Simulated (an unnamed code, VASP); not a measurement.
# SrHfO3 in two plane-wave programs

Wanted: the spread between two codes on one cell, functional and k mesh.

Method: plane waves, with VASP 6.6.1 beside it; band structure at LDA and single point at LDA, in the unnamed code.

## 1. Set-up

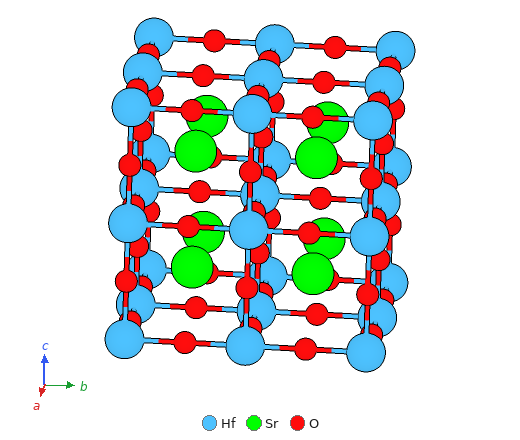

The starting structure, seen slightly off an axis (hafnium blue, strontium green, oxygen red). 2×2×2 cells are drawn. Some periodic images of atoms are drawn too.

Coordinates:

```cif
data_structure
_symmetry_space_group_name_H-M 'Pm-3m'
_symmetry_Int_Tables_number 221
_cell_length_a 4.1138
_cell_length_b 4.1138
_cell_length_c 4.1138
_cell_angle_alpha 90.000
_cell_angle_beta 90.000
_cell_angle_gamma 90.000
_cell_volume 69.62
loop_
_atom_site_label
_atom_site_type_symbol
_atom_site_symmetry_multiplicity
_atom_site_Wyckoff_symbol
_atom_site_fract_x
_atom_site_fract_y
_atom_site_fract_z
_atom_site_occupancy
Hf1 Hf 1 a 0.00000 0.00000 0.00000 1
Sr1 Sr 1 b 0.50000 0.50000 0.50000 1
O1 O 3 d 0.00000 0.00000 0.50000 1
```

## 2. The unnamed code: band structure, LDA

The unnamed code runs on its default PAW (the set named soft_2) files.

The same path points are solved in both programs, so levels can be compared one by one.

Input file input.yaml:

```yaml
crystal:
  lattice:
    - [4.1138, 0.0, 0.0]
    - [0.0, 4.1138, 0.0]
    - [0.0, 0.0, 4.1138]
  atoms:
    - { symbol: Hf, position: [0.0, 0.0, 0.0] }
    - { symbol: Sr, position: [0.5, 0.5, 0.5] }
    - { symbol: O, position: [0.0, 0.0, 0.5] }
    - { symbol: O, position: [0.0, 0.5, 0.0] }
    - { symbol: O, position: [0.5, 0.0, 0.0] }
hamiltonian:
  xc: lda
  pseudopotentials: { kind: paw }
kpoints:
  mp_grid: { grid: [4, 4, 4] }
  band_path:
    path:
      - [0.0, 0.0, 0.0]
      - [0.0, 0.09091, 0.0]
      - [0.0, 0.18182, 0.0]
      - [0.0, 0.31818, 0.0]
      - [0.0, 0.40909, 0.0]
      - [0.0, 0.5, 0.0]
      - [0.09091, 0.5, 0.0]
      - [0.22727, 0.5, 0.0]
      - [0.31818, 0.5, 0.0]
      - [0.45455, 0.5, 0.0]
      - [0.5, 0.5, 0.0]
      - [0.40909, 0.40909, 0.0]
      - [0.27273, 0.27273, 0.0]
      - [0.18182, 0.18182, 0.0]
      - [0.04545, 0.04545, 0.0]
      - [0.0, 0.0, 0.0]
      - [0.13636, 0.13636, 0.13636]
      - [0.22727, 0.22727, 0.22727]
      - [0.36364, 0.36364, 0.36364]
      - [0.45455, 0.45455, 0.45455]
      - [0.5, 0.5, 0.5]
      - [0.36364, 0.5, 0.36364]
      - [0.27273, 0.5, 0.27273]
      - [0.13636, 0.5, 0.13636]
      - [0.04545, 0.5, 0.04545]
      - [0.5, 0.5, 0.04545]
      - [0.5, 0.5, 0.13636]
      - [0.5, 0.5, 0.27273]
      - [0.5, 0.5, 0.36364]
      - [0.5, 0.5, 0.5]
    npoints: 1
scf:
  occupations: { method: gaussian, width: 0.01 }
  n_extra_bands: 8
output:
  forces: true
  stress: true
  eigenvalues: true
  write_density: true
  write_potential: true
  elf: true
  volumetric_format: npy
```

The run is started by

```
$ dft run input.yaml --threads 2 --pin off --max-ram 4608MiB --backend cpu --events-out ev --progress --plain --runs-dir out
```

Numbers of over 12 decimals in the logs are rounded to 6 here.

What it wrote:

```text
scf.n_extra_bands = 8 over 27 filled bands (N_el = 54.0): the run solves 35 bands
Engine: dft, aarch64-unknown-linux-gnu
Pseudopotentials: kind: paw
Pseudopotential: Hf, paw, valence charge 26, recommended cutoff 420 eV (normal), Hf.paw
Pseudopotential: Sr, paw, valence charge 10, recommended cutoff 420 eV (normal), Sr.paw
Pseudopotential: O, paw, valence charge 6, recommended cutoff 420 eV (normal), O.paw
Functional definition: SPW92
  exchange = slater_x
  correlation = pw_c
Crystal: 5 atoms, lattice volume = 69.619 Å³
Basis set: ecut = 420 eV, 1357 PW (Γ)
Bands: 35, of which v1, the nominal top of the filled ones, is band 27 counted from 1 (26 counted from 0)
Symmetry: 48 space group operations
Space group: Pm-3m (ITA 221), of the structure as read, at distance tolerance 4.1e-5 Å
k-points: 10 of 64
Non-local potential: Hf, projectors of the file, l = 0: 3, l = 1: 2, l = 2: 2, l = 3: 3
Non-local potential: Sr, projectors of the file, l = 0: 3, l = 1: 2, l = 2: 2
Non-local potential: O, projectors of the file, l = 0: 2, l = 1: 2, l = 2: 1
PAW form: soft (Blöchl's): semilocal exchange-correlation on the pseudo side does not see the compensation charge
PAW frozen core: Hf, regenerated for the run's functional, and the local potential with it (the file was generated under x = pbe(κ = 0.804, μ = 0.219515), c = pbe(β = 0.066725))
PAW frozen core: Sr, regenerated for the run's functional, and the local potential with it (the file was generated under x = pbe(κ = 0.804, μ = 0.219515), c = pbe(β = 0.066725))
PAW frozen core: O, regenerated for the run's functional, and the local potential with it (the file was generated under x = pbe(κ = 0.804, μ = 0.219515), c = pbe(β = 0.066725))
PAW one-centre angular grid: Hf, 590 points (default); XC on 64 Gauss nodes
PAW one-centre angular grid: Sr, 110 points (default); XC on 64 Gauss nodes
PAW one-centre angular grid: O, 110 points (default); XC on 64 Gauss nodes
Initial density: superposition of atomic densities (neutral atoms: chi_scale 0, normalization atom), corrected by the library's trained network
Initial wavefunctions: pseudopotential atomic-orbital guess
Functional: x = slater, c = lda
SCF iter   1: F=—  HF=-20596.518066 eV  |F-HF|=—  |Δ(HF+E_count)|=         —  Δρ=1.74e-2  dr2=1.95e-1  ethr=1.77e-3  ⟨swp⟩=7.8  Hψ=1516  notcnv=0
preconditioner: auto → Resta (q_TF=auto, 2.615 Å⁻¹)  ε∞=4.3  [insulator: Δε(μ)=3.319 eV  Ē_g=17.346 eV  σ=0.010 eV  W_gap=1.00  n_scr=18 (ndim 8)  ℏωp=31.5 eV  f_vac=0.016  D(μ)=0.00/eV (n_scr^D=0)  ε∞_Penn≈4.3]
SCF iter   2: F=—  HF=-20596.469062 eV  |F-HF|=—  |Δ(HF+E_count)|=   4.90e-2  Δρ=4.69e-3  dr2=4.97e-3  ethr=3.61e-4  ⟨swp⟩=2.2  Hψ=623  notcnv=0  defer=15
SCF iter   3: F=—  HF=-20596.467713 eV  |F-HF|=—  |Δ(HF+E_count)|=   1.35e-3  Δρ=2.17e-3  dr2=1.85e-3  ethr=9.21e-6  ⟨swp⟩=2.0  Hψ=589  notcnv=0  defer=20
SCF iter   4: F=—  HF=-20596.467458 eV  |F-HF|=—  |Δ(HF+E_count)|=   2.55e-4  Δρ=8.76e-4  dr2=3.42e-4  ethr=3.42e-6  ⟨swp⟩=2.1  Hψ=576  notcnv=0  defer=20
SCF iter   5: F=—  HF=-20596.467176 eV  |F-HF|=—  |Δ(HF+E_count)|=   2.82e-4  Δρ=2.16e-4  dr2=1.89e-5  ethr=6.34e-7  ⟨swp⟩=2.1  Hψ=566  notcnv=0  defer=20
SCF iter   6: F=—  HF=-20596.467167 eV  |F-HF|=—  |Δ(HF+E_count)|=   9.23e-6  Δρ=5.32e-5  dr2=2.30e-6  ethr=3.50e-8  ⟨swp⟩=2.1  Hψ=596  notcnv=0  defer=20
SCF iter   7: F=-20596.467167 eV  HF=-20596.467167 eV  |F-HF|=6.51e-8  |Δ(HF+E_count)|=   8.65e-8  Δρ=9.18e-6  dr2=9.32e-8  ethr=1.85e-10  ⟨swp⟩=13.3  Hψ=2817  notcnv=0
SCF 1 converged in 7 iterations: F = -20596.467167 eV  dr2 = 9.32e-8
  greatest PAW one-centre occupation: 0.998 electrons in one spin orbital (limit 2), on the Hf atom at site 0 (counted from 0), in its partial waves of l = 3
NSCF: frozen V_eff on 30 k-points
SCF converged after 7 iterations
Free energy (F): -20596.467167 eV
Harris-Foulkes:  -20596.467167 eV  (|F-HF|=6.51e-8)
Internal energy: -20596.467167 eV  (E = F + TS)
E sigma→0 (E₀):  -20596.467167 eV
Fermi energy:    12.407563 eV
--- Per-component energies (eV) ---
  E_band       = -138.579187
  E_kinetic    = 1190.462163
  E_local      = -8272.047711  (includes V_loc(G=0)·N_el)
  E_nonlocal   = -875.074478
  E_hartree    = 3634.115931
  E_xc         = -687.752640
  E_vxc        = -709.542329  (∫ρ·V_xc dr)
  E_paw        = -9725.292499  (= ΣΔE_a)
  E_vpaw       = 1259.371913  (= ΣTr[D̂ρ^β])
  E_aug_tail   = 0.007594  (compensation charges beyond the density's cutoff)
  E_ewald      = -5863.927668
  E_core_change = 3.042142  (= ΣΔE_core)
  E_smearing   = -0.000000  (= −TS)
  E_closure    = -0.000000  (closes the sum)
  Σ components = -20596.467167   (vs F -20596.467167, Δ=0.00e0)
--- Forces (eV/Å), atoms counted from 1 ---
  atom   1  Hf    -0.00000000     0.00000000    -0.00000000
  atom   2  Sr     0.00000000    -0.00000000     0.00000000
  atom   3  O      0.00000000    -0.00000000     0.00000000
  atom   4  O      0.00000000     0.00000000    -0.00000000
  atom   5  O     -0.00000000    -0.00000000     0.00000000
  max |Σ_I F_I| component: 4.56e-29 eV/Å
--- Stress (GPa, compression-positive) ---
       -5.706575      -0.000000       0.000000
       -0.000000      -5.706575       0.000000
        0.000000       0.000000      -5.706575
  P = ⅓ Tr σ = -5.7066 GPa (-57.066 kbar)
--- Band table (eV; the first three rows and the last of 10) ---
  k-point 0: bands = [... 23 lower, 9.6143, 10.3999, 10.3999, 10.3999, 14.2258, 14.2258, 14.2258, 15.0637, ... 4 higher]
  k-point 1: bands = [... 23 lower, 9.0809, 9.2488, 10.2636, 10.2636, 14.4719, 15.5388, 15.5388, 16.1047, ... 4 higher]
  k-point 2: bands = [... 23 lower, 8.5583, 8.9371, 10.1940, 10.1940, 14.7881, 16.9805, 17.0900, 17.0900, ... 4 higher]
  k-point 9: bands = [... 23 lower, 7.0667, 10.5894, 10.5894, 10.5894, 16.7512, 16.7512, 16.7512, 18.7187, ... 4 higher]
```

The job ended after 3.5 s (2 threads of Arm Neoverse N1, shared host; peak memory 0.33 GiB; 6.6 s of CPU time).

In the SCF lines HF is the Harris–Foulkes energy and dr2 the Hartree energy of the density residual, in eV; the loop may stop once dr2 is under the threshold and the program's other checks hold. Hψ counts applications of the Hamiltonian.

## 3. VASP: band structure, LDA

The same cell, functional (in two slightly different forms), mesh and smearing now go to VASP, with its own data sets and cutoff.

Lines of VASP's logs that name or quote its potential files are left out.

Input file INCAR:

```
SYSTEM = SrHfO3
PREC = Accurate
ENCUT = 440
EDIFF = 1E-08
NELM = 100
ISMEAR = 0
SIGMA = 0.01
LREAL = .FALSE.
ALGO = Normal
GGA = CA
NBANDS = 26
LASPH = .TRUE.
LORBIT = 11
LWAVE = .TRUE.
LCHARG = .FALSE.
KPAR = 8
```

Input file POSCAR:

```
SrHfO3
1.0
    4.1138000000      0.0000000000      0.0000000000
    0.0000000000      4.1138000000      0.0000000000
    0.0000000000      0.0000000000      4.1138000000
Hf Sr O
1 1 3
Direct
    0.0000000000      0.0000000000      0.0000000000
    0.5000000000      0.5000000000      0.5000000000
    0.0000000000      0.0000000000      0.5000000000
    0.0000000000      0.5000000000      0.0000000000
    0.5000000000      0.0000000000      0.0000000000
```

Input file KPOINTS:

```
Automatic mesh
0
Gamma
4 4 4
0 0 0
```

Input file KPOINTS_OPT:

```
Line mode
12
Line-mode
Reciprocal
  0.00000000   0.00000000   0.00000000 GAMMA
  0.00000000   0.50000000   0.00000000 X

  0.00000000   0.50000000   0.00000000 X
  0.50000000   0.50000000   0.00000000 M

  0.50000000   0.50000000   0.00000000 M
  0.00000000   0.00000000   0.00000000 GAMMA

  0.00000000   0.00000000   0.00000000 GAMMA
  0.50000000   0.50000000   0.50000000 R

  0.50000000   0.50000000   0.50000000 R
  0.00000000   0.50000000   0.00000000 X

  0.50000000   0.50000000   0.00000000 M
  0.50000000   0.50000000   0.50000000 R
```

Potentials, in the order of the species: Hf_sv_GW, Sr_sv_GW and O_GW (LDA family, release 64).

The run is started by

```
$ mpirun -np 8 vasp_std
```

What it wrote:

```text
[banner, memory and clock lines left out]
running    8 mpi-ranks, on    1 nodes
 distrk:  each k-point on    1 cores,    8 groups
 distr:  one band on    1 cores,    1 groups

 POSCAR found type information on POSCAR HfSrO
 POSCAR found :  3 types and       5 ions
|                                                                             |
|           W    W    AA    RRRRR   N    N  II  N    N   GGGG   !!!           |
|           W    W   A  A   R    R  NN   N  II  NN   N  G    G  !!!           |
|           W    W  A    A  R    R  N N  N  II  N N  N  G       !!!           |
|           W WW W  AAAAAA  RRRRR   N  N N  II  N  N N  G  GGG   !            |
|           WW  WW  A    A  R   R   N   NN  II  N   NN  G    G                |
|           W    W  A    A  R    R  N    N  II  N    N   GGGG   !!!           |
|                                                                             |
|     For optimal performance we recommend to set                             |
|       NCORE = 2 up to number-of-cores-per-socket                            |
|     NCORE specifies how many cores store one orbital (NPAR=cpu/NCORE).      |
|     This setting can greatly improve the performance of VASP for DFT.       |
|     The default, NCORE=1 might be grossly inefficient on modern             |
|     multi-core architectures or massively parallel machines. Do your        |
|     Unfortunately you need to use the default for GW and RPA                |
|     calculations (for HF NCORE is supported but not extensively tested      |
|     yet).                                                                   |
|                                                                             |

 LDA part: xc-table for (Slater(with rela. corr.)+CA(PZ))
 , standard interpolation
 POSCAR, INCAR and KPOINTS ok, starting setup
 FFT: planning ... GRIDC
 FFT: planning ... GRID_SOFT
 FFT: planning ... GRID
 WAVECAR not read
 entering main loop
       N       E                     dE             d eps       ncg     rms          rms(c)
DAV:   1     0.355825714072E+03    0.35583E+03   -0.20378E+04   520   0.135E+03
DAV:   2    -0.406755430491E+02   -0.39650E+03   -0.38277E+03   738   0.510E+02
DAV:   3    -0.637789047205E+02   -0.23103E+02   -0.23021E+02   702   0.118E+02
DAV:   4    -0.642244597008E+02   -0.44555E+00   -0.44508E+00   782   0.171E+01
DAV:   5    -0.642363575750E+02   -0.11898E-01   -0.11897E-01   782   0.139E+00    0.787E+01
DAV:   6    -0.551931283437E+02    0.90432E+01   -0.45276E+01   760   0.538E+01    0.714E+01
DAV:   7    -0.547412406042E+02    0.45189E+00   -0.20101E+00   712   0.128E+01    0.613E+01
DAV:   8    -0.549900225708E+02   -0.24878E+00   -0.20073E+00   666   0.163E+01    0.678E+01
DAV:   9    -0.545730595489E+02    0.41696E+00   -0.98410E-01   622   0.112E+01    0.809E+00
DAV:  10    -0.545731933276E+02   -0.13378E-03   -0.17680E-02   692   0.106E+00    0.888E+00
DAV:  11    -0.545731711174E+02    0.22210E-04   -0.65790E-04   844   0.175E-01    0.827E+00
DAV:  12    -0.545732936235E+02   -0.12251E-03   -0.31015E-03   828   0.442E-01    0.449E+00
DAV:  13    -0.545728343523E+02    0.45927E-03   -0.54151E-04   590   0.162E-01    0.143E+00
DAV:  14    -0.545727501804E+02    0.84172E-04   -0.12883E-04   674   0.720E-02    0.622E-01
DAV:  15    -0.545727283827E+02    0.21798E-04   -0.67075E-05   644   0.540E-02    0.105E-01
DAV:  16    -0.545727287114E+02   -0.32870E-06   -0.96687E-06   800   0.164E-02    0.352E-02
DAV:  17    -0.545727288339E+02   -0.12251E-06   -0.75233E-07   688   0.583E-03    0.863E-02
DAV:  18    -0.545727287866E+02    0.47354E-07   -0.23220E-07   674   0.339E-03    0.198E-02
DAV:  19    -0.545727287836E+02    0.29713E-08   -0.95486E-08   762   0.209E-03
   1 F= -.54572729E+02 E0= -.54572729E+02  d E =-.399186E-29
 Start KPOINTS_OPT (optional k-point list driver)
k-point batch [1-10\72]
       N       E                     dE             ncg
DAV:   1    -0.192229345721E+03   -0.31749E+04      520
DAV:   2    -0.381443229918E+04   -0.36222E+04      840
DAV:   3    -0.403713045419E+04   -0.22270E+03      680
DAV:   4    -0.404530995899E+04   -0.81795E+01      868
DAV:   5    -0.404540056179E+04   -0.90603E-01      706
DAV:   6    -0.404540289882E+04   -0.23370E-02      778
DAV:   7    -0.404540292699E+04   -0.28177E-04      762
DAV:   8    -0.404540292829E+04   -0.12983E-05      754
DAV:   9    -0.404540292830E+04   -0.11236E-07      514
DAV:  10    -0.404540292830E+04   -0.46248E-09      482
[...]
k-point batch [71-72\72]
       N       E                     dE             ncg
DAV:   1     0.104558210585E+05   -0.29046E+04      104
DAV:   2     0.969546236074E+04   -0.76036E+03      156
DAV:   3     0.965340653925E+04   -0.42056E+02      152
DAV:   4     0.965236369882E+04   -0.10428E+01      152
DAV:   5     0.965231232629E+04   -0.51373E-01      168
DAV:   6     0.965231210682E+04   -0.21947E-03      128
DAV:   7     0.965231210062E+04   -0.62046E-05      160
DAV:   8     0.965231210041E+04   -0.21051E-06      152
DAV:   9     0.965231210040E+04   -0.43819E-08      128
 writing wavefunctions
```

Hardware: 8 MPI ranks of Intel Xeon 6975P-C (Granite Rapids), shared host.

Parts of OUTCAR (step 3):

```text
ion  position               nearest neighbor table
   1  0.000  0.000  0.000-   3 2.06   4 2.06   5 2.06   3 2.06   4 2.06   5 2.06
   2  0.500  0.500  0.500-
   3  0.000  0.000  0.500-   1 2.06   1 2.06
   4  0.000  0.500  0.000-   1 2.06   1 2.06
   5  0.500  0.000  0.000-   1 2.06   1 2.06

  LATTYP: Found a simple cubic cell.
 ALAT       =     4.1138000000

 Subroutine GETGRP returns: Found 48 space group operations
 (whereof 48 operations were pure point group operations)

The static configuration has the point symmetry O_h .

 Found     10 irreducible k-points:

   k-points           NKPTS =     10   k-points in BZ     NKDIM =     10   number of bands    NBANDS=     26

   dimension x,y,z NGX =    28 NGY =   28 NGZ =   28
   dimension x,y,z NGXF=    56 NGYF=   56 NGZF=   56

   ENCUT  =  440.0 eV  32.34 Ry    5.69 a.u.   7.04  7.04  7.04*2*pi/ulx,y,z

   NELECT =      40.0000    total number of electrons

 k-points in reciprocal lattice and weights: Automatic mesh
   0.00000000  0.00000000  0.00000000       0.016
   0.25000000  0.00000000  0.00000000       0.094
   0.50000000  0.00000000  0.00000000       0.047
   0.25000000  0.25000000  0.00000000       0.188
   0.50000000  0.25000000  0.00000000       0.188
   0.50000000  0.50000000  0.00000000       0.047
   0.25000000  0.25000000  0.25000000       0.125
   0.50000000  0.25000000  0.25000000       0.188
   0.50000000  0.50000000  0.25000000       0.094
   0.50000000  0.50000000  0.50000000       0.016

 average (electrostatic) potential at core
       1 -84.2684       2 -54.2848       3 -70.0931       4 -70.0931       5 -70.0931

 E-fermi :   4.1372

 k-point     1 :       0.0000    0.0000    0.0000
  band No.  band energies     occupation
    ...
     16       3.0642      2.00000
     17       3.0642      2.00000
     18       3.8280      2.00000
     19       3.8280      2.00000
     20       3.8280      2.00000
     21       7.6748      0.00000
     22       7.6748      0.00000
     23       7.6748      0.00000
     24       8.5429      0.00000
     25       8.9552      0.00000
    ...

 k-point     2 :       0.2500    0.0000    0.0000
  band No.  band energies     occupation
    ...
     16       2.5349      2.00000
     17       2.5349      2.00000
     18       2.6939      2.00000
     19       3.6937      2.00000
     20       3.6937      2.00000
     21       7.9211      0.00000
     22       8.9929      0.00000
     23       8.9929      0.00000
     24       9.5728      0.00000
     25       9.7715      0.00000
    ...

 k-point     3 :       0.5000    0.0000    0.0000
  band No.  band energies     occupation
    ...
     16       2.0227      2.00000
     17       2.0227      2.00000
     18       2.3773      2.00000
     19       3.6259      2.00000
     20       3.6259      2.00000
     21       8.2377      0.00000
     22      10.4462      0.00000
     23      10.5516      0.00000
     24      10.5516      0.00000
     25      10.6124      0.00000
    ...

  Total       -3.4650036     -3.4650036     -3.4650036     -0.0000000      0.0000000     -0.0000000
  in kB      -79.7415632    -79.7415632    -79.7415632     -0.0000000      0.0000000     -0.0000000
  external PRESSURE =     -79.7415632 kB  Pullay stress =       0.0000000 kB

  energy-cutoff  :      440.00
  volume of cell :       69.62
      direct lattice vectors                 reciprocal lattice vectors
     4.113800000  0.000000000  0.000000000     0.243084253  0.000000000  0.000000000
     0.000000000  4.113800000  0.000000000     0.000000000  0.243084253  0.000000000
     0.000000000  0.000000000  4.113800000     0.000000000  0.000000000  0.243084253

 POSITION                                       TOTAL-FORCE (eV/Angst)
 -----------------------------------------------------------------------------------
      0.00000      0.00000      0.00000         0.000000      0.000000      0.000000
      2.05690      2.05690      2.05690         0.000000      0.000000      0.000000
      0.00000      0.00000      2.05690         0.000000      0.000000      0.000000
      0.00000      2.05690      0.00000         0.000000      0.000000      0.000000
      2.05690      0.00000      0.00000         0.000000      0.000000      0.000000
 -----------------------------------------------------------------------------------
    total drift:                                0.000000      0.000000     -0.000000

  FREE ENERGIE OF THE ION-ELECTRON SYSTEM (eV)
  ---------------------------------------------------
  free  energy   TOTEN  =       -54.5727287836 eV

  energy  without entropy=      -54.5727287836  energy(sigma->0) =      -54.57272878

 total charge
# of ion       s       p       d       f       tot
--------------------------------------------------
    1        3.932   6.054   1.301   0.167  11.453
    2        2.230   5.903   0.244   0.024   8.401
    3        1.529   3.446   0.000   0.000   4.976
    4        1.529   3.446   0.000   0.000   4.976
    5        1.529   3.446   0.000   0.000   4.976
--------------------------------------------------
tot         10.750  22.295   1.545   0.191  34.782

[... 3 further parts left out ...]
```

The run ends at a pressure of -7.97 GPa.

[end of part 1 of 2]

[Lines on the potential files, build, host, timing and source positions are cut from VASP's logs without a mark.]

[Logs are printed without paths, hosts, clocks, repeated set-up lines and the standing remarks that a program may print on its own settings, such as how far it seeks lower states.]

[Hosts, paths, dates, database ids (printed as entryN), source tags and the programs' standing remarks are cut or masked in the printed files.]
